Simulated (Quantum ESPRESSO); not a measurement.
# Zn K ELNES/XANES of DyZn (P4/mmm) from DFT

Aim: the near-edge shape at the Zn K edge of DyZn (P4/mmm), and what the core hole does to it.

Program: Quantum ESPRESSO 7.5. Level of theory: X-ray absorption near-edge structure, plane-wave PAW LDA, one-electron final states by a Lanczos continued fraction, without spin-orbit coupling. Results are calculated unless marked as measured.

## (1) The structure

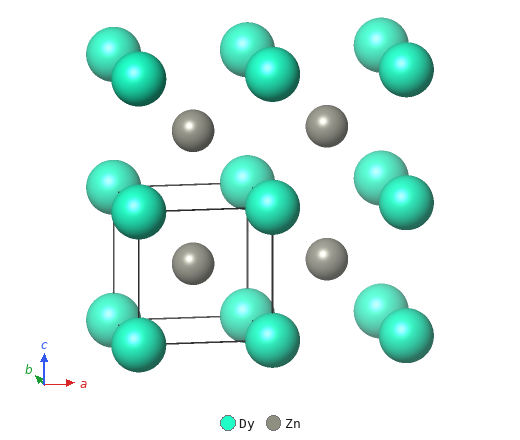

Start, viewed slightly off an axis; dysprosium teal, zinc grey. 2×1×2 cells are drawn. Some periodic images of atoms are drawn too.

## (2) Ground state of the crystal

A plain self-consistent run shows whether there is a gap, which decides the set-up of the core-hole run.

scf.in reads:

```
&control
   calculation='scf', prefix='x', pseudo_dir='../pp', outdir='tmp', tprnfor=.true.
/
&system
   ibrav=0, nat=2, ntyp=2, nbnd=16
   ecutwfc=62, ecutrho=410
   occupations='smearing', smearing='mv', degauss=0.015
/
&electrons
   conv_thr=2.0e-08, electron_maxstep=120
   mixing_beta=0.5
/
ATOMIC_SPECIES
Dy 1.0 Dy.lda-spdn-kjpaw.UPF
Zn3 1.0 Zn.lda-dn-kjpaw.UPF
CELL_PARAMETERS angstrom
  3.56800000 0.00000000 0.00000000
  0.00000000 3.56800000 0.00000000
  0.00000000 0.00000000 3.54500000
ATOMIC_POSITIONS crystal
Dy   0.00000000 0.00000000 0.00000000
Zn3  0.50000000 0.50000000 0.50000000
K_POINTS automatic
8 8 8 0 0 0
```

Dy.lda-spdn-kjpaw.ld1.in reads:

```
&input
   title='Dy', zed=66., rel=1, iswitch=3, dft='PZ',
   config='[Xe] 4f9.0 5d1.0 6s1.5 6p0.5'
/
&inputp
   file_pseudopw='Dy.lda-spdn-kjpaw.UPF', author='',
   lpaw=.true.,
   pseudotype=3,
   lloc=-1,
   rcloc=2.0,
   which_augfun='PSQ',
   rmatch_augfun_nc=.true.,
   nlcc=.true.,
   new_core_ps=.true.,
   rcore=1.1,
   tm=.true.,
   lgipaw_reconstruction=.true., use_paw_as_gipaw=.true.
/
6
5S  1  0  2.00  0.00  1.20  1.70  0.0
6S  2  0  1.50  0.00  1.20  1.70  0.0
5P  2  1  6.00  0.00  1.20  1.70  0.0
6P  3  1  0.50  0.00  1.20  1.70  0.0
5D  3  2  1.00  0.00  1.20  2.00  0.0
5D  3  2  0.00  2.00  1.20  2.00  0.0
```

Zn.lda-dn-kjpaw.ld1.in reads:

```
&input
   title='Zn', zed=30., rel=1, iswitch=3, dft='PZ',
   config='[Ar] 4s2 4p0.3 3d9.7'
/
&inputp
   file_pseudopw='Zn.lda-dn-kjpaw.UPF', author='',
   lpaw=.true.,
   pseudotype=3,
   lloc=-1,
   rcloc=1.9,
   which_augfun='PSQ',
   rmatch_augfun_nc=.true.,
   nlcc=.true.,
   new_core_ps=.true.,
   rcore=1.0,
   tm=.true.,
   lgipaw_reconstruction=.true., use_paw_as_gipaw=.true.
/
6
4S  1  0  2.00  0.00  1.20  2.20  0.0
4S  1  0  0.00  6.10  1.20  2.20  0.0
4P  2  1  0.30  0.00  1.20  2.20  0.0
4P  2  1  0.00  6.30  1.20  2.20  0.0
3D  3  2  9.70  0.00  1.20  1.70  0.0
3D  3  2  0.00 -0.80  1.20  1.70  0.0
```

Started as:

```bash
> OMP_NUM_THREADS=1 mpirun --oversubscribe --bind-to none -np 4 pw.x -nk 4 -in scf.in > scf.out
```

The log of the run:

```text
     [... banner and references ...]
using ibrav=0 with symmetry is DISCOURAGED, use correct ibrav instead

     G-vector sticks info
     --------------------

     Using Slab Decomposition

     bravais-lattice index     =            0
     lattice parameter (alat)  =       6.7425  a.u.
     unit-cell volume          =     304.5528 (a.u.)^3
     number of atoms/cell      =            2
     number of atomic types    =            2
     number of electrons       =        23.00
     number of Kohn-Sham states=           16
     kinetic-energy cutoff     =      62.0000  Ry
     charge density cutoff     =     410.0000  Ry
     scf convergence threshold =      2.0E-08
     mixing beta               =       0.5000
     number of iterations used =            8  plain     mixing
     Exchange-correlation= SLA  PZ   NOGX NOGC
                           (   1   1   0   0   0   0   0)

     celldm(1)=   6.742543  celldm(2)=   0.000000  celldm(3)=   0.000000
     celldm(4)=   0.000000  celldm(5)=   0.000000  celldm(6)=   0.000000

     crystal axes: (cart. coord. in units of alat)
               a(1) = (   1.000000   0.000000   0.000000 )
               a(2) = (   0.000000   1.000000   0.000000 )
               a(3) = (   0.000000   0.000000   0.993554 )

     reciprocal axes: (cart. coord. in units 2 pi/alat)
               b(1) = (  1.000000  0.000000  0.000000 )
               b(2) = (  0.000000  1.000000  0.000000 )
               b(3) = (  0.000000  0.000000  1.006488 )

     PseudoPot. #1 for Dy:     Pseudo is Projector augmented-wave + core cor, Zval = 11.0

     PseudoPot. #2 for Zn:     Pseudo is Projector augmented-wave + core cor, Zval = 12.0

     atomic species   valence    mass     pseudopotential
     Dy               11.00     1.00000     Dy( 1.00)
     Zn3              12.00     1.00000     Zn( 1.00)

     16 Sym. Ops., with inversion, found

   Cartesian axes

     site n.     atom                  positions (alat units)
         1        Dy     tau(   1) = (   0.0000000   0.0000000   0.0000000  )
         2        Zn3    tau(   2) = (   0.5000000   0.5000000   0.4967769  )

     number of k points=    75  Marzari-Vanderbilt smearing, width (Ry)=  0.0150
                       cart. coord. in units 2pi/alat
        k(    1) = (   0.0000000   0.0000000   0.0000000), wk =   0.0039062
        k(    2) = (   0.0000000   0.0000000   0.1258110), wk =   0.0078125
        k(    3) = (   0.0000000   0.0000000   0.2516220), wk =   0.0078125
        k(    4) = (   0.0000000   0.0000000   0.3774330), wk =   0.0078125
        k(    5) = (   0.0000000   0.0000000  -0.5032440), wk =   0.0039062
[...]
k(   73) = (  -0.5000000  -0.5000000   0.2516220), wk =   0.0078125
        k(   74) = (  -0.5000000  -0.5000000   0.3774330), wk =   0.0078125
        k(   75) = (  -0.5000000  -0.5000000  -0.5032440), wk =   0.0039062

     Dense  grid:    42763 G-vectors     FFT dimensions: (  45,  45,  45)

     Smooth grid:    20053 G-vectors     FFT dimensions: (  36,  36,  36)

     Initial potential from superposition of free atoms

     starting charge      22.9807, renormalised to      23.0000
     Starting wfcs are   22 randomized atomic wfcs
     Checking if some PAW data can be deallocated...

     per-process dynamical memory:    61.8 Mb

     Self-consistent Calculation

     iteration #  1     ecut=    62.00 Ry     beta= 0.50
     Davidson diagonalization with overlap
     ethr =  1.00E-02,  avg # of iterations =  2.2

     Threshold (ethr) on eigenvalues was too large:
     Diagonalizing with lowered threshold

     Davidson diagonalization with overlap
     ethr =  7.16E-05,  avg # of iterations =  4.3

     total energy              =    -809.91946684 Ry
     estimated scf accuracy    <       0.01684639 Ry

     iteration #  2     ecut=    62.00 Ry     beta= 0.50
     Davidson diagonalization with overlap
[...]
3.6207   3.6207  10.4371  10.4422  15.1466  15.1917  15.1919  15.2663

          k = 0.0000 0.0000 0.1258 (  2493 PWs)   bands (ev):

   -36.9811 -12.6696 -12.6138 -12.6138   3.4351   3.4507   3.5312   3.6163
     3.6163   3.6205  10.4065  10.5017  13.9083  13.9083  14.6407  15.1685

          k = 0.0000 0.0000 0.2516 (  2517 PWs)   bands (ev):

   -36.9743 -12.8112 -12.6016 -12.6016   3.4605   3.5215   3.6057   3.6057
[...]
k = 0.0000 0.0000 0.3774 (  2513 PWs)   bands (ev):

[...]
k = 0.0000 0.0000-0.5032 (  2528 PWs)   bands (ev):

[...]
k = 0.0000 0.1250 0.0000 (  2517 PWs)   bands (ev):

[...]
k = 0.0000 0.1250-0.5032 (  2518 PWs)   bands (ev):

[...]
k = 0.0000 0.2500-0.5032 (  2534 PWs)   bands (ev):

[...]
k = 0.0000 0.3750-0.5032 (  2520 PWs)   bands (ev):

[...]
k = 0.0000-0.5000 0.0000 (  2512 PWs)   bands (ev):

[...]
k = 0.0000-0.5000 0.1258 (  2512 PWs)   bands (ev):

[...]
k = 0.0000-0.5000 0.2516 (  2522 PWs)   bands (ev):

[...]
k = 0.0000-0.5000 0.3774 (  2514 PWs)   bands (ev):

[...]
k = 0.0000-0.5000-0.5032 (  2496 PWs)   bands (ev):

[...]
k = 0.1250 0.1250-0.5032 (  2510 PWs)   bands (ev):

[...]
k = 0.1250 0.2500-0.5032 (  2512 PWs)   bands (ev):

[...]
k = 0.1250 0.3750-0.5032 (  2516 PWs)   bands (ev):

[...]
k = 0.1250-0.5000 0.0000 (  2508 PWs)   bands (ev):

[...]
k = 0.1250-0.5000-0.5032 (  2508 PWs)   bands (ev):

[...]
k = 0.2500 0.2500-0.5032 (  2512 PWs)   bands (ev):

[...]
k = 0.2500 0.3750-0.5032 (  2498 PWs)   bands (ev):

[...]
k = 0.2500-0.5000-0.5032 (  2496 PWs)   bands (ev):

[...]
k = 0.3750 0.3750 0.1258 (  2512 PWs)   bands (ev):

[...]
k = 0.3750 0.3750 0.2516 (  2506 PWs)   bands (ev):

[...]
k = 0.3750 0.3750 0.3774 (  2480 PWs)   bands (ev):

[...]
k = 0.3750 0.3750-0.5032 (  2492 PWs)   bands (ev):

[...]
k = 0.3750-0.5000 0.1258 (  2510 PWs)   bands (ev):

[...]
k = 0.3750-0.5000 0.2516 (  2500 PWs)   bands (ev):

[...]
k = 0.3750-0.5000 0.3774 (  2488 PWs)   bands (ev):

[...]
k = 0.3750-0.5000-0.5032 (  2492 PWs)   bands (ev):

[...]
k =-0.5000-0.5000 0.0000 (  2496 PWs)   bands (ev):

[...]
k =-0.5000-0.5000 0.1258 (  2504 PWs)   bands (ev):

[...]
k =-0.5000-0.5000 0.2516 (  2488 PWs)   bands (ev):

[...]
k =-0.5000-0.5000 0.3774 (  2472 PWs)   bands (ev):

[...]
3.7666   7.8256   8.7655   8.7655  11.0223  14.2023  15.7661  15.7664

          k =-0.5000-0.5000-0.5032 (  2496 PWs)   bands (ev):

   -36.9306 -12.9015 -12.8869 -12.8869   3.5333   3.5333   3.5352   3.7673
     3.7705   8.5571   8.5571   8.5712   9.8903  16.1139  16.1139  16.1393

     the Fermi energy is    10.5829 ev

!    total energy              =    -809.92226704 Ry
     total all-electron energy =    -27885.588306 Ry
     estimated scf accuracy    <       0.00000002 Ry
     smearing contrib. (-TS)   =      -0.00118805 Ry
     internal energy E=F+TS    =    -809.92107900 Ry

     The total energy is F=E-TS. E is the sum of the following terms:
     one-electron contribution =     -81.87852165 Ry
     hartree contribution      =      61.99281851 Ry
     xc contribution           =    -107.57449030 Ry
     ewald contribution        =    -143.22097809 Ry
     one-center paw contrib.   =    -539.23990746 Ry

     convergence has been achieved in   7 iterations

     Forces acting on atoms (cartesian axes, Ry/au):

     atom    1 type  1   force =     0.00000000    0.00000000    0.00000000
     atom    2 type  2   force =     0.00000000    0.00000000    0.00000000

     Total force =     0.000000     Total SCF correction =     0.000000

     XML data file, charge density, pseudopotentials, collected wavefunctions

=------------------------------------------------------------------------------=
   JOB DONE.
=------------------------------------------------------------------------------=
```

Run time: 5.1 s. Hardware: 4 MPI ranks of AMD EPYC 9R45, shared host; peak memory 0.11 GiB; 20 s of CPU time.

Absorbing atoms carry a label of their own (element plus a letter or digit), as the spectrum program needs them as separate species.

The mesh shows no gap, so the system is treated as a metal and the core electron is put at the Fermi level (neutral cell).

## (3) Spectrum without a core hole, Zn atom 2

Without a hole the spectrum is the empty density of states of the right symmetry on the absorber, weighted by matrix elements. It needs only the small cell and serves as the baseline.

The absorber has 8 Dy at 3.08 Å, 2 Zn at 3.54 Å and 4 Zn at 3.57 Å (cube and octahedron, as in bcc, site symmetry 4/mmm).

xspectra.in reads:

```
&input_xspectra
   calculation='xanes_dipole', edge='K'
   prefix='x', outdir='tmp', xiabs=2, xe0=10.5829
   xonly_plot=.false., x_save_file='xanes.sav'
   xniter=3000, xcheck_conv=20, xerror=0.005
   xcoordcrys=.false., xepsilon(1)=1, xepsilon(2)=0, xepsilon(3)=0
/
&plot
   xnepoint=413, xemin=-10, xemax=45, terminator=.true., cut_occ_states=.true.
   xgamma=0.4
/
&pseudos
   filecore='../Zn.wfc'
/
&cut_occ
   cut_desmooth=0.1, cut_stepl=0.05, cut_stepu=0.05, cut_ierror=1e-5
/
7 7 7 0 0 0
```

Started as:

```bash
> OMP_NUM_THREADS=1 mpirun --oversubscribe --bind-to none -np 4 xspectra.x -nk 4 -in xspectra.in > xspectra.out
```

The log of the run:

```text
     [... banner and references ...]
Reading input_file

     calculation: xanes_dipole

     xepsilon  [cartesian coordinates]:   1.000000   0.000000   0.000000

     xonly_plot: FALSE
        => complete calculation: Lanczos + spectrum plot

     filecore (core-wavefunction file): ../Zn.wfc

     main plot parameters:
        cut_occ_states: TRUE
        gamma_mode:  constant
        -> using xgamma [eV]:  0.40
        xemin [eV]: -10.00
        xemax [eV]:  45.00
        xnepoint:  413
        xe0 [eV]:  10.582900 (energy zero read in input file)

[...]
Results of STEP 1 successfully written in x_save_file
     x_save_file name:
     ->  xanes.sav
     x_save_file version:  2

     ... End STEP 1 ...

     ... Begin STEP 2 ...

     The spectrum is calculated using the following parameters:
        xe0 [eV]:   10.5829
        the occupied states are elimintate from the spectrum
        xemin [eV]: -10.00
        xemax [eV]:  45.00
        xnepoint:  413
        constant broadening parameter [eV]:    0.400
        Core level energy [eV]:  -9659.
         (from electron binding energy of neutral atoms in X-ray data booklet)

     Cross-section successfully written in xanes.dat

     ... End STEP 2 ...

                                END JOB XSpectra
```

Run time: 26 s. Hardware: 4 MPI ranks; peak memory 0.09 GiB.

The core hole lives too briefly for so narrow a line (tabulated full width 1.7 eV). The run keeps xgamma small, and the tables are broadened afterwards: Lorentzian half width 0.83 eV up to 4 eV, rising linearly to 1.75 eV at 25 eV (not a setting of the program: the run's 0.4 eV curve was folded afterwards with a further Lorentzian).

The Zn K spectrum, Zn atom 2, no core hole (energy from the energy zero of the input (xe0, at the border of filled and empty states); intensity scaled to a mean of 1 over the first 20 eV; folded afterwards to Lorentzian half width 0.83 eV up to 4 eV, rising linearly to 1.75 eV at 25 eV; the points at xe0, where the cut of filled states can leave a spike, are interpolated):

| E (eV) | intensity |
| --- | --- |
| -2.0 | 0.11 |
| -0.5 | 0.24 |
| 1.0 | 0.57 |
| 2.5 | 0.69 |
| 4.0 | 0.55 |
| 5.5 | 0.73 |
| 7.0 | 0.98 |
| 8.5 | 1.37 |
| 10.0 | 1.39 |
| 11.5 | 1.30 |
| 13.0 | 1.11 |
| 14.5 | 1.12 |
| 16.0 | 1.05 |
| 17.5 | 1.04 |
| 19.0 | 1.14 |
| 20.5 | 1.24 |
| 22.0 | 1.29 |
| 23.5 | 1.29 |
| 25.0 | 1.23 |
| 26.5 | 1.19 |
| 28.0 | 1.20 |
| 29.5 | 1.21 |
| 31.0 | 1.22 |

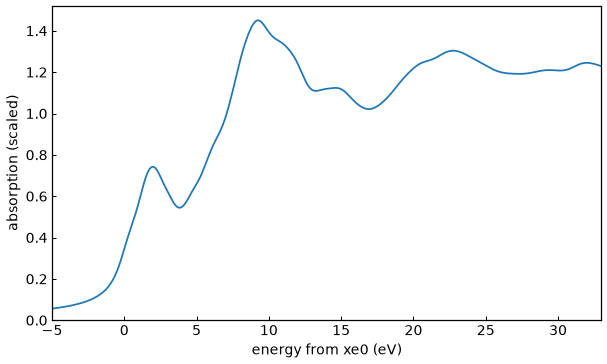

The Zn K edge, Zn atom 2, no core hole: main maxima at 2.0, 9.2 and 22.7 eV.

Main maxima below 30 eV (height): 2.0 eV (0.74), 9.2 eV (1.45) and 22.7 eV (1.30). A K edge sees empty p states on the absorber.

## (4) Reference energy of the supercell

The photon energy needs a difference of total energies, so the cell and mesh of the coming hole run are first run without a hole.

scf.in reads:

```
&control
   calculation='scf', prefix='x', pseudo_dir='../pp', outdir='tmp', tprnfor=.true.
/
&system
   ibrav=0, nat=8, ntyp=2, nbnd=57
   ecutwfc=62, ecutrho=410
   occupations='smearing', smearing='mv', degauss=0.015
/
&electrons
   conv_thr=8.0e-08, electron_maxstep=120
   mixing_beta=0.5
/
ATOMIC_SPECIES
Dy 1.0 Dy.lda-spdn-kjpaw.UPF
Zn 1.0 Zn.lda-dn-kjpaw.UPF
CELL_PARAMETERS angstrom
  -3.56800000 -3.56800000 -3.54500000
  3.56800000 3.56800000 -3.54500000
  3.56800000 -3.56800000 -3.54500000
ATOMIC_POSITIONS crystal
Dy   0.00000000 0.00000000 0.00000000
Dy   0.50000000 0.50000000 0.00000000
Dy   0.50000000 0.00000000 0.50000000
Dy   0.00000000 0.50000000 0.50000000
Zn   0.50000000 0.00000000 0.00000000
Zn   0.00000000 0.50000000 0.00000000
Zn   0.00000000 0.00000000 0.50000000
Zn   0.50000000 0.50000000 0.50000000
K_POINTS automatic
5 5 5 0 0 0
```

Started as:

```bash
> OMP_NUM_THREADS=1 mpirun --oversubscribe --bind-to none -np 4 pw.x -nk 4 -in scf.in > scf.out
```

The log of the run:

```text
     [... banner and references ...]
[banner, memory and clock lines left out]
Found identity + ( -0.5000 -0.5000  0.0000) symmetry
     This is a supercell, fractional translations are disabled
     using ibrav=0 with symmetry is DISCOURAGED, use correct ibrav instead

     G-vector sticks info

     bravais-lattice index     =            0
     lattice parameter (alat)  =      11.6534  a.u.
     unit-cell volume          =    1218.2110 (a.u.)^3
[...]
atom    1 type  1   force =    -0.00000000    0.00000000   -0.00000000
     atom    2 type  1   force =     0.00000000    0.00000000    0.00000000
     atom    3 type  1   force =     0.00000000   -0.00000000   -0.00000000
[...]
atom    7 type  2   force =     0.00000000   -0.00000000    0.00000000
     atom    8 type  2   force =     0.00000000   -0.00000000    0.00000000

     Total force =     0.000000     Total SCF correction =     0.000000

     XML data file, charge density, pseudopotentials, collected wavefunctions
[key lines of the parts left out:]
!    total energy              =   -3239.68788106 Ry
the Fermi energy is    10.5755 ev
convergence has been achieved in   8 iterations
```

The job ended after 26 s (4 MPI ranks; peak memory 0.33 GiB).

Reference energy: -1517611.012 eV with the cores included.

## (5) The atom with a core hole

The frozen core must hold the hole, so the absorber gets a data set of its own.

Zn.lda-dn-kjpaw-1sch.ld1.in reads:

```
&input
   title='Zn', zed=30., rel=1, iswitch=3, dft='PZ',
   config='1s1 2s2 2p6 3s2 3p6 4s2 4p1 3d10'
/
&inputp
   file_pseudopw='Zn.lda-dn-kjpaw-1sch.UPF', author='',
   lpaw=.true.,
   pseudotype=3,
   lloc=-1,
   rcloc=1.9,
   which_augfun='PSQ',
   rmatch_augfun_nc=.true.,
   nlcc=.true.,
   new_core_ps=.true.,
   rcore=1.0,
   tm=.true.,
   zval=13,
   lgipaw_reconstruction=.true., use_paw_as_gipaw=.true.
/
6
4S  1  0  2.00  0.00  1.08  2.20  0.0
4S  1  0  0.00  6.10  1.08  2.20  0.0
4P  2  1  1.00  0.00  1.08  2.20  0.0
4P  2  1  0.00  6.30  1.08  2.20  0.0
3D  3  2  10.00  0.00  1.08  1.70  0.0
3D  3  2  0.00  -0.80  1.08  1.70  0.0
```

Started as:

```bash
> ld1.x < Zn.lda-dn-kjpaw-1sch.ld1.in > Zn.lda-dn-kjpaw-1sch.ld1.out
```

The log of the run:

```text
     [... banner and references ...]
PAW data will be used for GIPAW calculation
     --------------------------- All-electron run ----------------------------

     Zn
     scalar relativistic calculation

     atomic number is 30.00
     dft =PZ   lsd =0 sic =0 latt =0  beta=0.20 tr2=1.0E-14
     Exchange-correlation= PZ
                           (   1   1   0   0   0   0   0)
     mesh =1201 r(mesh) =  99.36527 a.u. xmin = -7.00 dx = 0.01250
     1 Ry =  13.60569312 eV, c = 137.03599908

     n l     nl                  e(Ry)          e(Ha)          e(eV)
     1 0     1S 1( 1.00)      -724.4881      -362.2441     -9857.1634
     2 0     2S 1( 2.00)       -90.5901       -45.2951     -1232.5411
     2 1     2P 1( 6.00)       -80.4858       -40.2429     -1095.0655
[...]
3 2     3D 1(10.00)        -1.4557        -0.7278       -19.8057

     final scf error:  3.6E-15 reached in  34 iterations

     Etot =   -2875.264432 Ry,   -1437.632216 Ha,  -39119.965514 eV

     Ekin =    2912.134958 Ry,    1456.067479 Ha,   39621.614570 eV
     Encl =   -7111.306219 Ry,   -3555.653109 Ha,  -96754.250117 eV
     Eh   =    1445.471467 Ry,     722.735733 Ha,   19666.641192 eV
     Exc  =    -121.564638 Ry,     -60.782319 Ha,   -1653.971159 eV

     normalization and overlap integrals

     s(1S/1S) =  1.000000  <r> =   0.0499  <r2> =    0.0033  r(max) =   0.0329
     s(1S/2S) = -0.004471
     s(1S/3S) = -0.001674
     s(1S/4S) = -0.000442
     s(2S/2S) =  1.000000  <r> =   0.2212  <r2> =    0.0577  r(max) =   0.1848
[...]
s(2P/2P) =  1.000000  <r> =   0.1915  <r2> =    0.0449  r(max) =   0.1475
     s(2P/3P) = -0.000807
     s(2P/4P) = -0.000144
     s(3S/3S) =  1.000000  <r> =   0.6615  <r2> =    0.5057  r(max) =   0.5691
[...]
Encl =   -7111.306219 Ry,   -3555.653109 Ha,  -96754.250117 eV
     Eh   =    1445.471467 Ry,     722.735733 Ha,   19666.641192 eV
     Exc  =    -121.564638 Ry,     -60.782319 Ha,   -1653.971159 eV

     normalization and overlap integrals

[...]
s(2S/4S) = -0.000256
     s(2P/2P) =  1.000000  <r> =   0.1915  <r2> =    0.0449  r(max) =   0.1475
     s(2P/3P) = -0.000807
     s(2P/4P) = -0.000144
     s(3S/3S) =  1.000000  <r> =   0.6615  <r2> =    0.5057  r(max) =   0.5691
     s(3S/4S) = -0.000151
     s(3P/3P) =  1.000000  <r> =   0.6816  <r2> =    0.5485  r(max) =   0.5691
     s(3P/4P) = -0.000090
     s(4S/4S) =  1.000000  <r> =   2.3618  <r2> =    6.4948  r(max) =   1.9132
     s(4P/4P) =  1.000000  <r> =   3.3628  <r2> =   13.6339  r(max) =   2.5189
     s(3D/3D) =  1.000000  <r> =   0.8075  <r2> =    0.8559  r(max) =   0.5280

     ------------------------ End of All-electron run ------------------------

     ---------------------- Testing the pseudopotential ----------------------

     Zn
     scalar relativistic calculation

     atomic number is 30.00   valence charge is 13.00
     dft = SLA  PZ   NOGX NOGC   lsd =0 sic =0 latt =0  beta=0.20 tr2=1.0E-14
     mesh =1201 r(mesh) =  99.36527 xmin = -7.00 dx = 0.01250

     n l     nl             e AE (Ry)        e PS (Ry)    De AE-PS (Ry)
     1 0     4S   1( 2.00)       -0.65924       -0.65924        0.00000
     2 1     4P   1( 1.00)       -0.20414       -0.20414        0.00000
     3 2     3D   1(10.00)       -1.45569       -1.45569        0.00000

     eps = 8.9E-17  iter =  4

     Etot =   -2875.264432 Ry,   -1437.632216 Ha,  -39119.965514 eV
     Etotps =  -248.890816 Ry,    -124.445408 Ha,   -3386.332069 eV

     Ekin =     270.848520 Ry,     135.424260 Ha,    3685.081853 eV
     Encl =    -544.084081 Ry,    -272.042041 Ha,   -7402.641042 eV
     Ehrt =     145.909377 Ry,      72.954688 Ha,    1985.198201 eV
     Ecxc =    -121.564632 Ry,     -60.782316 Ha,   -1653.971080 eV
     (Ecc =     -19.128193 Ry,      -9.564097 Ha,    -260.252324 eV)

     ---------------------- End of pseudopotential test ----------------------
```

Elapsed: 0.82 s, on 1 MPI rank; peak memory 0.13 GiB.

Removing the core electron and adding it to the valence shell costs the free atom 9675.6 eV.

[end of part 1 of 3]

[Banner, clock and machine lines of the logs are left out without a mark of their own.]

[Logs are printed without paths, hosts, clocks, repeated set-up lines and the standing remarks that a program may print on its own settings, such as how far it seeks lower states.]

[Hosts, paths, dates, database ids (printed as entryN), source tags and the programs' standing remarks are cut or masked in the printed files.]

[Lists of maxima count a maximum above −3 eV only where it reaches 4 % of the highest in the window and stands out from its surroundings by 2 % of it (1.5 % where it reaches 55 %); shoulders and weaker maxima are passed over, and of the rest the first, up to two pre-edge ones and the few strongest are named.]
